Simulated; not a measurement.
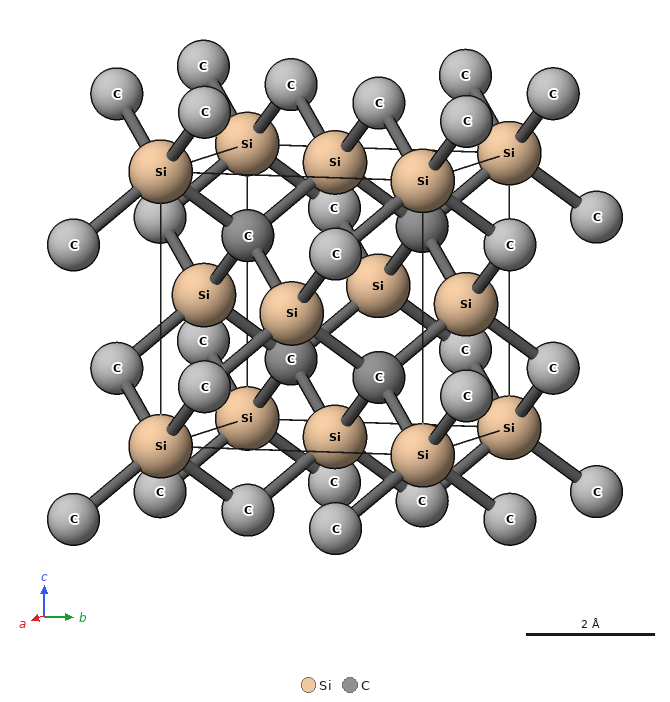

Fig. 1: The structure (ball-and-stick view of the cell 4 times as large as that of the calculation, set on its symmetry axes, seen slightly off an axis; neighbours outside the cell are drawn fainter). Near neighbours in the crystal (not all of them lie inside the picture): Si has 4 C at 1.88 Å; C has 4 Si at 1.88 Å.

SiC: phonon calculation (part 1 of 2)

- system: SiC (F-43m, 2 atoms in the cell)
- method: DFT, r2SCAN, PAW with the program's default frozen-core files, scalar-relativistic; harmonic phonons by finite displacements, no spin polarisation

The structure derives from an entry of the Crystallography Open Database. It belongs to a series of runs on one base structure; here: volume scaled by 0.985, PAW files.

Output:
```
Warning: phonons: the dynamical matrix that this run interpolates holds no multipole term above the dipole-dipole one, and a site of this crystal is no centre of inversion, so its interpolated transverse optical and acoustic branches and sound speeds can stay off near Gamma, and the density of states and the thermodynamics with them. What a run solves at a wave vector of phonons.qpoints, Gamma apart, where the deck admits one, is free of this, and under fd what a larger phonons.supercell samples
Engine: dft, aarch64-unknown-linux-gnu
Pseudopotentials: kind: paw
Pseudopotential: Si, paw, valence charge 4, recommended cutoff 500 eV (meta_gga), Si.paw
Pseudopotential: C, paw, valence charge 4, recommended cutoff 500 eV (meta_gga), C.paw
Functional definition: r2SCAN
  parameter k0 = 0.174
  parameter k1 = 0.065
  parameter a1 = 4.9479
  exchange = r2scan_x(k0 = k0, k1 = k1, a1 = a1)
  correlation = r2scan_c
Crystal: 4 atoms, lattice volume = 40.717 Å³
Basis set: ecut = 500 eV, 1055 PW (Γ), FFT grids on a1, a2, −a1+a2+a3, exchange–correlation on 120×120×160 points (125 copies of the dense FFT grid, shifted against one another)
Bands: 12, of which v1, the nominal top of the filled ones, is band 8 counted from 1 (7 counted from 0)
Symmetry: 16 space group operations
k-points: 39 of 256 (time reversal used)
Non-local potential: Si, projectors of the file, l = 0: 2, l = 1: 2, l = 2: 2
Non-local potential: C, projectors of the file, l = 0: 2, l = 1: 2, l = 2: 1
PAW form: soft (Blöchl's): semilocal exchange-correlation on the pseudo side does not see the compensation charge
PAW frozen core: Si, regenerated for the run's functional (the file was generated under x = pbe(κ = 0.804, μ = 0.2195149727645171), c = pbe(β = 0.06672455060314922))
PAW frozen core: C, regenerated for the run's functional (the file was generated under x = pbe(κ = 0.804, μ = 0.2195149727645171), c = pbe(β = 0.06672455060314922))
PAW one-centre angular grid: Si, 302 points (default); XC on 160 Gauss nodes
PAW one-centre angular grid: C, 302 points (default); XC on 239 of its mesh's 2573 points in the sphere
Initial density: handed on by an earlier stage of this run
Initial wavefunctions: those handed on with the density
Functional: x = r2scan, c = r2scan; τ floored in thin density (d = 2e-4 eV/Å³)
SCF iter   1: F=—  HF=-1782.659252 eV  |F-HF|=—  |Δ(HF+E_count)|=         —  Δρ=7.68e-8  dr2=2.29e-12  dr2_τ=2.68e-14  ethr=3.91e-12  ⟨swp⟩=3.0  Hψ=2184  notcnv=0
preconditioner: auto → none  [insulator: Δε(μ)=1.703 eV  Ē_g=12.964 eV  n_scr=6 (ndim 8)  ℏωp=23.3 eV  f_vac=0.000  ε∞_Penn≈4.2]
SCF iter   2: F=-1782.659252 eV  HF=-1782.659252 eV  |F-HF|=1.14e-12  |Δ(HF+E_count)|=  2.27e-13  Δρ=3.73e-8  dr2=2.37e-13  dr2_τ=3.94e-14  ethr=1.00e-12  ⟨swp⟩=3.0  Hψ=1248  notcnv=0
SCF 1 converged in 2 iterations: F = -1782.659252 eV  dr2 = 2.37e-13
  greatest PAW one-centre occupation: 0.661 electrons in one spin orbital (limit 2), on the C atom at site 3 (counted from 0), in its partial waves of l = 0
iter 1 solved again at ethr=1.00e-12 eV; its pass at ethr=3.10e-3 eV (dr2=2.49e-13 eV) is discarded
SCF iter   1: F=—  HF=-1782.659252 eV  |F-HF|=—  |Δ(HF+E_count)|=         —  Δρ=3.73e-8  dr2=2.37e-13  dr2_τ=3.94e-14  ethr=1.00e-12  ⟨swp⟩=2.2  Hψ=2725  notcnv=0
SCF iter   2: F=-1782.659252 eV  HF=-1782.659252 eV  |F-HF|=1.59e-12  |Δ(HF+E_count)|=    0.00e0  Δρ=1.81e-8  dr2=5.98e-14  dr2_τ=2.11e-15  ethr=1.00e-12  ⟨swp⟩=2.9  Hψ=1131  notcnv=0
SCF 2 converged in 2 iterations: F = -1782.659252 eV  dr2 = 5.98e-14
Crystal: 2 atoms, lattice volume = 20.358 Å³
Basis set: ecut = 500 eV, 531 PW (Γ), exchange–correlation on 96×96×96 points (64 copies of the dense FFT grid, shifted against one another)
Bands: 8, of which v1, the nominal top of the filled ones, is band 4 counted from 1 (3 counted from 0)
Symmetry: 24 space group operations
k-points: 95 of 512 (irreducible under 4 space group operations, time reversal used)
Initial density: read from a saved state, or passed on in memory by an earlier SCF of this step, an earlier step, the calling program or the single point that the run made first
Initial wavefunctions: pseudopotential atomic-orbital guess
iter 1 solved again at ethr=4.10e-8 eV; its pass at ethr=3.10e-3 eV (dr2=3.28e-6 eV) is discarded
SCF iter   1: F=—  HF=-891.329627 eV  |F-HF|=—  |Δ(HF+E_count)|=         —  Δρ=4.22e-7  dr2=2.25e-11  dr2_τ=2.74e-12  ethr=4.10e-8  ⟨swp⟩=2.8  Hψ=7584  notcnv=0  defer=178
eigensolver tolerance schedule: the retry pair's looser diagonalisation over-reported the residual by 145565.03 of it (diagonalisation noise at an unbounded share of the residual, at the tolerance the schedule requests for it); recorded, not acted on — ethr = c·dr2/N_el stays at c = 1.0e-1
preconditioner: auto → none  [insulator: Δε(μ)=1.703 eV  Ē_g=15.145 eV  n_scr=0 (ndim 8)  ℏωp=23.3 eV  f_vac=0.000  ε∞_Penn≈3.4]
SCF iter   2: F=—  HF=-891.329627 eV  |F-HF|=—  |Δ(HF+E_count)|=   3.52e-7  Δρ=9.61e-8  dr2=1.60e-12  dr2_τ=3.88e-13  ethr=1.00e-12  ⟨swp⟩=5.4  Hψ=3713  notcnv=0
SCF iter   3: F=-891.329627 eV  HF=-891.329627 eV  |F-HF|=0.00e0  |Δ(HF+E_count)|=  5.68e-13  Δρ=2.85e-8  dr2=1.83e-13  dr2_τ=1.41e-14  ethr=1.00e-12  ⟨swp⟩=1.0  Hψ=1900  notcnv=0
SCF 3 converged in 3 iterations: F = -891.329627 eV  dr2 = 1.83e-13
  greatest PAW one-centre occupation: 0.661 electrons in one spin orbital (limit 2), on the C atom at site 1 (counted from 0), in its partial waves of l = 0
DFPT response loops at Γ: preconditioner auto → none (the input reference at scf.mixing.eps_inf says where Resta's filter doesn't serve); β = 0.50; Broyden in place of MSR1
── the response to a field inside a basis, on 8×8×8 k-points: an SCF that follows is theirs, and a resumed run solves both again ──
Bands: 5, of which v1, the nominal top of the filled ones, is band 4 counted from 1 (3 counted from 0)
k-points: 60 of 512 (irreducible under 6 space group operations, time reversal used)
Initial wavefunctions: pseudopotential atomic-orbital guess (no wavefunctions were taken with the density)
Eigensolver: Dense (60 Hₖ)
SCF iter   1: F=—  HF=-891.329481 eV  |F-HF|=—  |Δ(HF+E_count)|=         —  Δρ=9.38e-5  dr2=1.20e-6  dr2_τ=3.93e-7  ethr=1.00e-1
preconditioner: auto → none  [insulator: Δε(μ)=2.056 eV  Ē_g=11.577 eV  n_scr=0 (ndim 8)  ℏωp=23.3 eV  f_vac=0.000  ε∞_Penn≈5.0]
SCF iter   2: F=-891.329482 eV  HF=-891.329482 eV  |F-HF|=1.31e-7  |Δ(HF+E_count)|=   4.82e-7  Δρ=4.27e-5  dr2=8.65e-8  dr2_τ=7.18e-8  ethr=1.50e-8
SCF 1 converged in 2 iterations: F = -891.329482 eV  dr2 = 8.65e-8
DFPT response loops at Γ: mixed as the last ones told, above
Symmetry: 1 space group operations
k-points: 132 of 256 (time reversal used)
iter 1 solved again at ethr=9.16e-8 eV; its pass at ethr=3.10e-3 eV (dr2=1.47e-5 eV) is discarded
SCF iter   1: F=—  HF=-1782.659177 eV  |F-HF|=—  |Δ(HF+E_count)|=         —  Δρ=2.04e-4  dr2=1.52e-5  dr2_τ=1.26e-6  ethr=9.16e-8  ⟨swp⟩=2.4  Hψ=9493  notcnv=0  defer=213
preconditioner: auto → none  [insulator: Δε(μ)=1.689 eV  Ē_g=12.964 eV  n_scr=6 (ndim 8)  ℏωp=23.3 eV  f_vac=0.000  ε∞_Penn≈4.2]
SCF iter   2: F=—  HF=-1782.659173 eV  |F-HF|=—  |Δ(HF+E_count)|=   4.03e-6  Δρ=7.23e-5  dr2=1.61e-6  dr2_τ=1.72e-7  ethr=9.16e-8  ⟨swp⟩=2.4  Hψ=2418  notcnv=0  defer=142
SCF iter   3: F=—  HF=-1782.659174 eV  |F-HF|=—  |Δ(HF+E_count)|=   6.00e-7  Δρ=3.58e-5  dr2=4.68e-7  dr2_τ=6.37e-8  ethr=1.01e-8  ⟨swp⟩=2.3  Hψ=2507  notcnv=0  defer=16
SCF iter   4: F=—  HF=-1782.659174 eV  |F-HF|=—  |Δ(HF+E_count)|=   1.47e-8  Δρ=1.21e-5  dr2=2.42e-8  dr2_τ=1.06e-9  ethr=2.92e-9  ⟨swp⟩=2.3  Hψ=2336  notcnv=0  defer=16
SCF iter   5: F=—  HF=-1782.659174 eV  |F-HF|=—  |Δ(HF+E_count)|=   2.69e-8  Δρ=1.56e-6  dr2=4.08e-10  dr2_τ=2.45e-11  ethr=1.51e-10  ⟨swp⟩=2.1  Hψ=2616  notcnv=0  defer=16
SCF iter   6: F=—  HF=-1782.659174 eV  |F-HF|=—  |Δ(HF+E_count)|=  4.69e-10  Δρ=2.31e-7  dr2=9.25e-12  dr2_τ=3.30e-13  ethr=2.55e-12  ⟨swp⟩=2.1  Hψ=2507  notcnv=0  defer=16
SCF iter   7: F=-1782.659174 eV  HF=-1782.659174 eV  |F-HF|=2.27e-13  |Δ(HF+E_count)|=  8.87e-12  Δρ=2.81e-8  dr2=2.73e-13  dr2_τ=2.72e-14  ethr=1.00e-12  ⟨swp⟩=5.5  Hψ=6433  notcnv=0
SCF 2 converged in 7 iterations: F = -1782.659174 eV  dr2 = 2.73e-13
iter 1 solved again at ethr=1.21e-7 eV; its pass at ethr=3.10e-3 eV (dr2=1.94e-5 eV) is discarded
SCF iter   1: F=—  HF=-1782.659182 eV  |F-HF|=—  |Δ(HF+E_count)|=         —  Δρ=2.11e-4  dr2=1.54e-5  dr2_τ=9.83e-7  ethr=1.21e-7  ⟨swp⟩=2.0  Hψ=9336  notcnv=0  defer=221
preconditioner: auto → none  [insulator: Δε(μ)=1.696 eV  Ē_g=12.964 eV  n_scr=6 (ndim 8)  ℏωp=23.3 eV  f_vac=0.000  ε∞_Penn≈4.2]
SCF iter   2: F=—  HF=-1782.659178 eV  |F-HF|=—  |Δ(HF+E_count)|=   4.00e-6  Δρ=8.42e-5  dr2=1.57e-6  dr2_τ=2.90e-8  ethr=9.63e-8  ⟨swp⟩=2.6  Hψ=2534  notcnv=0  defer=95
SCF iter   3: F=—  HF=-1782.659179 eV  |F-HF|=—  |Δ(HF+E_count)|=   3.54e-7  Δρ=2.74e-5  dr2=2.13e-7  dr2_τ=9.34e-9  ethr=9.81e-9  ⟨swp⟩=2.5  Hψ=2519  notcnv=0  defer=17
SCF iter   4: F=—  HF=-1782.659179 eV  |F-HF|=—  |Δ(HF+E_count)|=   3.21e-8  Δρ=1.02e-5  dr2=1.83e-8  dr2_τ=7.31e-10  ethr=1.33e-9  ⟨swp⟩=2.0  Hψ=2261  notcnv=0  defer=17
SCF iter   5: F=—  HF=-1782.659179 eV  |F-HF|=—  |Δ(HF+E_count)|=   1.41e-8  Δρ=1.69e-6  dr2=4.60e-10  dr2_τ=2.75e-11  ethr=1.15e-10  ⟨swp⟩=2.5  Hψ=2784  notcnv=0  defer=17
SCF iter   6: F=—  HF=-1782.659179 eV  |F-HF|=—  |Δ(HF+E_count)|=  6.05e-10  Δρ=2.53e-7  dr2=2.06e-11  dr2_τ=1.45e-12  ethr=2.87e-12  ⟨swp⟩=2.1  Hψ=2559  notcnv=0  defer=17
SCF iter   7: F=—  HF=-1782.659179 eV  |F-HF|=—  |Δ(HF+E_count)|=  9.09e-12  Δρ=1.43e-7  dr2=1.31e-11  dr2_τ=1.20e-12  ethr=1.00e-12  ⟨swp⟩=6.0  Hψ=6926  notcnv=0
SCF iter   8: F=-1782.659179 eV  HF=-1782.659179 eV  |F-HF|=2.27e-13  |Δ(HF+E_count)|=  3.87e-12  Δρ=1.90e-8  dr2=6.15e-14  dr2_τ=3.26e-15  ethr=1.00e-12  ⟨swp⟩=4.8  Hψ=7036  notcnv=0
SCF 3 converged in 8 iterations: F = -1782.659179 eV  dr2 = 6.15e-14
Basis set: ecut = 500 eV, 1033 PW (Γ), FFT grids on a1, a2, −a2+a3, exchange–correlation on 120×120×200 points (125 copies of the dense FFT grid, shifted against one another)
Symmetry: 12 space group operations
k-points: 35 of 256 (time reversal used)
SCF iter   1: F=—  HF=-1782.659252 eV  |F-HF|=—  |Δ(HF+E_count)|=         —  Δρ=6.64e-8  dr2=1.38e-12  dr2_τ=1.33e-14  ethr=3.91e-12  ⟨swp⟩=3.0  Hψ=1960  notcnv=0
preconditioner: auto → none  [insulator: Δε(μ)=1.703 eV  Ē_g=12.966 eV  n_scr=2 (ndim 8)  ℏωp=23.3 eV  f_vac=0.000  ε∞_Penn≈4.2]
SCF iter   2: F=-1782.659252 eV  HF=-1782.659252 eV  |F-HF|=2.27e-13  |Δ(HF+E_count)|=  4.55e-13  Δρ=3.44e-8  dr2=2.06e-13  dr2_τ=1.81e-14  ethr=1.00e-12  ⟨swp⟩=3.0  Hψ=1120  notcnv=0
SCF 4 converged in 2 iterations: F = -1782.659252 eV  dr2 = 2.06e-13
Symmetry: 2 space group operations
k-points: 78 of 256 (time reversal used)
iter 1 solved again at ethr=9.82e-8 eV; its pass at ethr=3.10e-3 eV (dr2=1.57e-5 eV) is discarded
```

The r2SCAN phonon run behind this took 48 s of wall time on 2 threads of Arm Neoverse V2, with a peak memory of 0.61 GiB. Launch command: `dft run input.yaml --threads 2 --pin off --max-ram 5120MiB --backend cpu --events-out ev --progress --plain --runs-dir out`. The host was shared, so the time is rough. The program was a development build.
